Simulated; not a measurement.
# SF+ (triplet): one geometry, many settings at distance F1–S2 = 1.225 Å

Aim: run SF+ (triplet) at one geometry under a spread of methods and options, and see what each costs and gives.

Program: an electronic-structure code, Gaussian basis. Level of theory: the settings change from run to run. These are calculated values, not measurements.

23 further runs of the same task are left out: 7 for a known fault of the program, 11 that didn't finish, 5 set aside as unsound or not needed. Runs told in other sessions of the task aren't counted.

## Step 1: What is computed

The geometry derives from a PBE0/def2-TZVP stationary point (not a proven minimum). One bond is set to the value named and the two fragments are kept rigid.

2 atoms, charge 1, spin multiplicity 3.

Atoms are counted from 1 here; the program's logs count them from 0.

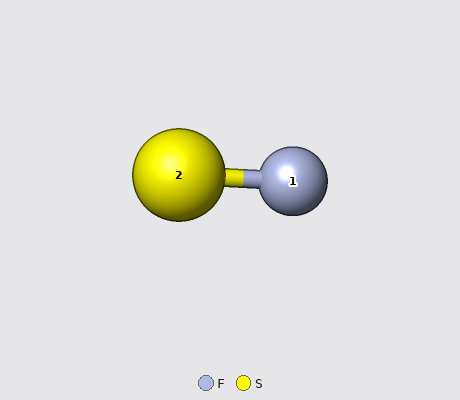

The structure; fluorine light blue, sulfur yellow; atoms are numbered from 1 in the order of the file.

Geometry (Å):

```xyz
2
FS
F     0.00000    0.00000    0.00000
S     0.00000    0.00000    1.22500
```

## Step 2: CISD/cc-pVTZ-DK

in.yaml

```yaml
crystal:
  periodic: [false, false, false]
  atoms:
    - {symbol: F, position_ang: [0.000000, 0.000000, 0.000000]}
    - {symbol: S, position_ang: [0.000000, 0.000000, 1.225000]}
basis:
  gaussian: {orbitals: cc-pVTZ-DK, fitting: {mean_field: def2-universal-jkfit}}
total_charge: 1
magnetization: {spin_polarized: false, initial_magnetization: 2}
correlation: {active_space: {ras: {orbitals: [5, 2, 51], electrons: 12, max_holes: 2, max_particles: 2}, fixed_orbitals: true}}
```

On the command line:

```
$ dft run in.yaml --threads 1 --pin off --events-out ev --progress --plain --max-ram 2393MiB
```

Output:

```text
Functional definition: HF
  name "HF"
  cite "Fock, Z. Phys. 61, 126 (1930) doi:10.1007/BF01340294"
  parent pbe
  exchange = exact_x
  correlation = 0
205 factors; integrals over basis functions are off by at most 8.8e-1 eV
mean field evaluation 1: about -13539.3837 eV, gradient 4.7e1 eV
mean field evaluation 2: about -13540.7783 eV, gradient 3.3e1 eV
mean field evaluation 4: about -13542.3674 eV, gradient 3.6e-1 eV
mean field evaluation 8: about -13542.3681 eV, gradient 2.5e-6 eV
mean field -13542.36812553 eV, -497.6728492664 hartree, gradient 2.5e-6 eV, S^2 2.000000; 0 other end points of the search recorded, 0 dependent functions left out
reference -13542.36812553 eV, -497.6728492664 hartree; 13, 11 occupied and 51, 53 virtual orbitals, 205 factors
state -13551.99822305 eV, -498.0267488227 hartree
Total energy: -13551.99822305 eV, -498.0267488227 hartree
Relativity: scalar
```

Run time: 12 s. Hardware: 1 thread of Arm Neoverse V1, shared host.

From the report: 143,240 determinants.

## Step 3: MRCISD+Q(relaxed)(4,5)/6-31G

in.yaml

```yaml
crystal:
  periodic: [false, false, false]
  atoms:
    - {symbol: F, position_ang: [0.000000, 0.000000, 0.000000]}
    - {symbol: S, position_ang: [0.000000, 0.000000, 1.225000]}
basis:
  gaussian: {orbitals: 6-31G}
total_charge: 1
magnetization: {spin_polarized: false, initial_magnetization: 2}
correlation: {method: fic_mrcisd_q_relaxed, electrons: outside_noble_gas, active_space: {window: {electrons: 4, orbitals: 5}, states: [{multiplicity: 3, weights: [1, 0.5, 1, 1]}]}}
```

The command is unchanged.

Output, cut to the lines that bear on the results:

```text
Functional definition: HF
  name "HF"
  cite "Fock, Z. Phys. 61, 126 (1930) doi:10.1007/BF01340294"
  parent pbe
[...]
397 factors; integrals over basis functions are off by at most 2.9e-8 eV
[...]
mean field -13502.56629463 eV, -496.2101589593 hartree, gradient 3.2e-6 eV, S^2 2.000000; 0 other end points of the search recorded, 0 dependent functions left out
reference -13502.56629463 eV, -496.2101589593 hartree; 13, 11 occupied and 9, 11 virtual orbitals, 397 factors
state -13502.76642061 eV, -496.2175134537 hartree
state -13494.56644937 eV, -495.9161700688 hartree
state -13494.54776574 eV, -495.9154834580 hartree
state -13493.53890729 eV, -495.8784085936 hartree
contracted CI cycle   1: correlation 0.00000000 eV, 0.0000000000 hartree, residual 2.11e1 eV
contracted CI cycle   2: correlation -3.59316871 eV, -0.1320465147 hartree, residual 3.12e0 eV
[...]
contracted CI cycle   4: correlation -4.22380311 eV, -0.1552219011 hartree, residual 5.63e-1 eV
contracted CI cycle   5: correlation -4.23256044 eV, -0.1555437271 hartree, residual 3.51e-1 eV
contracted CI cycle   6: correlation -4.23553995 eV, -0.1556532221 hartree, residual 1.89e-1 eV
contracted CI cycle   7: correlation -4.23678727 eV, -0.1556990604 hartree, residual 1.14e-1 eV
contracted CI cycle   8: correlation -4.23707992 eV, -0.1557098150 hartree, residual 5.01e-2 eV
contracted CI cycle   9: correlation -4.23713174 eV, -0.1557117195 hartree, residual 2.01e-2 eV
contracted CI cycle  10: correlation -4.23713945 eV, -0.1557120026 hartree, residual 6.61e-3 eV
contracted CI cycle  11: correlation -4.23714010 eV, -0.1557120265 hartree, residual 1.93e-3 eV
contracted CI cycle  12: correlation -4.23714016 eV, -0.1557120289 hartree, residual 6.09e-4 eV
state -13493.53890729 eV, -495.8784085936 hartree; corrected -13498.05788073 eV, -496.0444778046 hartree
Total energy: -13500.74892273 eV, -496.1433717742 hartree
```

Run time: 2 s. Hardware: 1 thread of Arm Neoverse V1, shared host.

From the report: 24 determinants; active occupations (of the averaged states) 1.61, 1.08, 0.97, 0.34, 0.00.

## Step 4: BCCD on UHF/def2-mTZVP

in.yaml

```yaml
crystal:
  periodic: [false, false, false]
  atoms:
    - {symbol: F, position_ang: [0.000000, 0.000000, 0.000000]}
    - {symbol: S, position_ang: [0.000000, 0.000000, 1.225000]}
basis:
  gaussian: {orbitals: def2-mTZVP}
total_charge: 1
magnetization: {spin_polarized: true, initial_magnetization: 2}
hamiltonian: {pseudopotentials: {relativity: none}}
correlation: {method: bccd, electrons: all}
```

Same command.

Output, cut to the lines that bear on the results:

```text
Functional definition: HF
  name "HF"
  cite "Fock, Z. Phys. 61, 126 (1930) doi:10.1007/BF01340294"
  parent pbe
[...]
340 factors; integrals over basis functions are off by at most 1.1e-3 eV
[...]
mean field -13509.83534801 eV, -496.4772917440 hartree, gradient 1.2e-6 eV, S^2 2.020972; 0 other end points of the search recorded, 0 dependent functions left out
reference -13509.83534801 eV, -496.4772917440 hartree; 13, 11 occupied and 28, 30 virtual orbitals, 340 factors
second order -8.40265707 eV of doubles, -0.00000000 eV of singles
cycle   1  -8.59590381 eV  change   -1.9e-1 eV  update   6.3e-2
[...]
cycle   9  -8.82735843 eV  change   -2.5e-5 eV  update   1.1e-5
Total energy: -13518.66270644 eV, -496.8016911830 hartree
```

It took 1.2 s on 1 thread of Arm Neoverse V1, shared host.

From the report: ⟨S²⟩ of the determinant 2.021 (pure triplet: 2.00); correlation -8.8274 eV; largest double amplitude 0.05.

## Step 5: CISD/6-31G

in.yaml

```yaml
crystal:
  periodic: [false, false, false]
  atoms:
    - {symbol: F, position_ang: [0.000000, 0.000000, 0.000000]}
    - {symbol: S, position_ang: [0.000000, 0.000000, 1.225000]}
basis:
  gaussian: {orbitals: 6-31G}
total_charge: 1
magnetization: {spin_polarized: false, initial_magnetization: 2}
correlation: {active_space: {ras: {orbitals: [5, 2, 9], electrons: 12, max_holes: 2, max_particles: 2}, fixed_orbitals: true}}
accuracy: high
scf: {lower_state_search: off}
output: {forces: true}
```

Same command.

Output, cut to the lines that bear on the results:

```text
Functional definition: HF
  name "HF"
  cite "Fock, Z. Phys. 61, 126 (1930) doi:10.1007/BF01340294"
  parent pbe
[...]
407 factors; integrals over basis functions are off by at most 3.6e-9 eV
[...]
mean field -13502.56629465 eV, -496.2101589602 hartree, gradient 5.5e-8 eV, S^2 2.000000; 0 other end points of the search recorded, 0 dependent functions left out
reference -13502.56629465 eV, -496.2101589602 hartree; 13, 11 occupied and 9, 11 virtual orbitals, 407 factors
state -13506.48372375 eV, -496.3541218242 hartree
[...]
Total energy: -13506.48372375 eV, -496.3541218242 hartree
Atom 0 at     0.000000     0.000000     0.000000 Å, force    -0.000000    -0.000000   -50.733486 eV/Å
Atom 1 at     0.000000     0.000000     1.225000 Å, force     0.000000     0.000000    50.733486 eV/Å
Dipole moment:    -0.000000    -0.000000     0.334348 e Å
Checks for a lower state left out: starts, cluster_reference, orbital_swaps, neighbouring_geometries, increment
```

Wall time 1.3 s (1 thread of Arm Neoverse V1, shared host).

From the report: 4,794 determinants.

## Step 6: CISD/pcseg-2

in.yaml

```yaml
crystal:
  periodic: [false, false, false]
  atoms:
    - {symbol: F, position_ang: [0.000000, 0.000000, 0.000000]}
    - {symbol: S, position_ang: [0.000000, 0.000000, 1.225000]}
basis:
  gaussian: {orbitals: pcseg-2}
total_charge: 1
magnetization: {spin_polarized: false, initial_magnetization: 2}
hamiltonian: {pseudopotentials: {relativity: none}}
correlation: {active_space: {ras: {orbitals: [5, 2, 51], electrons: 12, max_holes: 2, max_particles: 2}, fixed_orbitals: true}}
output: {forces: true}
```

Same command.

Output:

```text
Functional definition: HF
  name "HF"
  cite "Fock, Z. Phys. 61, 126 (1930) doi:10.1007/BF01340294"
  parent pbe
  exchange = exact_x
  correlation = 0
404 factors; integrals over basis functions are off by at most 1.4e-3 eV
mean field evaluation 1: about -13507.6006 eV, gradient 4.7e1 eV
mean field evaluation 2: about -13507.6153 eV, gradient 4.7e1 eV
mean field evaluation 4: about -13510.6673 eV, gradient 3.1e0 eV
mean field evaluation 8: about -13510.6933 eV, gradient 6.9e-2 eV
mean field -13510.69327387 eV, -496.5088199378 hartree, gradient 6.8e-6 eV, S^2 2.000000; 0 other end points of the search recorded, 0 dependent functions left out
reference -13510.69327387 eV, -496.5088199378 hartree; 13, 11 occupied and 51, 53 virtual orbitals, 404 factors
state -13519.98324979 eV, -496.8502202559 hartree
the calculation of the forces begins
Total energy: -13519.98324979 eV, -496.8502202559 hartree
Atom 0 at     0.000000     0.000000     0.000000 Å, force    -0.000000     0.000000   -32.920166 eV/Å
Atom 1 at     0.000000     0.000000     1.225000 Å, force     0.000000    -0.000000    32.920166 eV/Å
Dipole moment:     0.000000    -0.000000     0.149053 e Å
```

Wall time 20 s (1 thread of Arm Neoverse V1, shared host); peak memory 0.38 GiB.

From the report: 143,240 determinants.

## Step 7: CCSDTQ/STO-3G

in.yaml

```yaml
crystal:
  periodic: [false, false, false]
  atoms:
    - {symbol: F, position_ang: [0.000000, 0.000000, 0.000000]}
    - {symbol: S, position_ang: [0.000000, 0.000000, 1.225000]}
basis:
  gaussian: {orbitals: STO-3G}
total_charge: 1
magnetization: {spin_polarized: true, initial_magnetization: 2}
hamiltonian: {xc: {name: r2SCAN}}
correlation: {method: ccsdtq, electrons: valence}
```

Launched as before.

Output, cut to the lines that bear on the results:

```text
Functional definition: r2SCAN
  name "r2SCAN"
  cite "Furness, Kaplan, Ning, Perdew & Sun, J. Phys. Chem. Lett. 11, 8208 (2020) doi:10.1021/acs.jpclett.0c02405"
  cite "Furness, Kaplan, Ning, Perdew & Sun, J. Phys. Chem. Lett. 11, 9248 (2020) doi:10.1021/acs.jpclett.0c03077"
  parent r2scan
[...]
224 factors; integrals over basis functions are off by at most 4.3e-8 eV
[...]
mean field -13375.58033574 eV, -491.5435110443 hartree, gradient 2.4e-6 eV, S^2 2.001305; 0 other end points of the search recorded, 0 dependent functions left out
6 core orbitals not correlated: weight in the atoms' cores, before any rotation towards them, 1.000 or more for the frozen orbitals, at most 0.000 for the correlated occupied ones
reference -13352.12532458 eV, -490.6815552828 hartree; 7, 5 occupied and 1, 3 virtual orbitals, 224 factors
second order -1.07225335 eV of doubles, -0.16362693 eV of singles
cycle   1  -1.22348635 eV  change   -4.1e-3 eV  update   4.2e-2
[...]
cycle  10  -1.34047573 eV  change   -8.1e-7 eV  update   7.3e-7
Total energy: -13353.46580031 eV, -490.7308168571 hartree
```

It took 8 s on 1 thread of Arm Neoverse V1, shared host.

From the report: ⟨S²⟩ of the determinant 2.001 (pure triplet: 2.00); correlation -1.3405 eV; T1 0.010; largest double amplitude 0.08. The orbitals are Kohn-Sham ones, so correlation energy and T1 don't compare with those on Hartree-Fock orbitals.

## Step 8: All runs side by side

| level | correlated | functions | energy (eV) | time |
| --- | --- | --- | --- | --- |
| CISD/cc-pVTZ-DK | outside noble gas | 64 | -13551.9982 | 12 s |
| MRCISD+Q(relaxed)(4,5)/6-31G (mean of several states) | outside noble gas | 22 | -13500.7489 | 2 s |
| BCCD on UHF/def2-mTZVP | all | 41 | -13518.6627 | 1.2 s |
| CISD/6-31G | valence | 22 | -13506.4837 | 1.3 s |
| CISD/pcseg-2 | outside noble gas | 64 | -13519.9832 | 20 s |
| CCSDTQ/STO-3G (on r2SCAN orbitals) | valence | 14 | -13353.4658 | 8 s |

## Step 9: Outcome

```
quantity                          value
    runs                              6
quickest  BCCD on UHF/def2-mTZVP, 1.2 s
 slowest             CISD/pcseg-2, 20 s
```

Total energies in different bases, with other cores or another treatment of relativity can't be set against each other. CISD/pcseg-2 took 16 times as long as BCCD on UHF/def2-mTZVP; the jobs differ in more than the method.
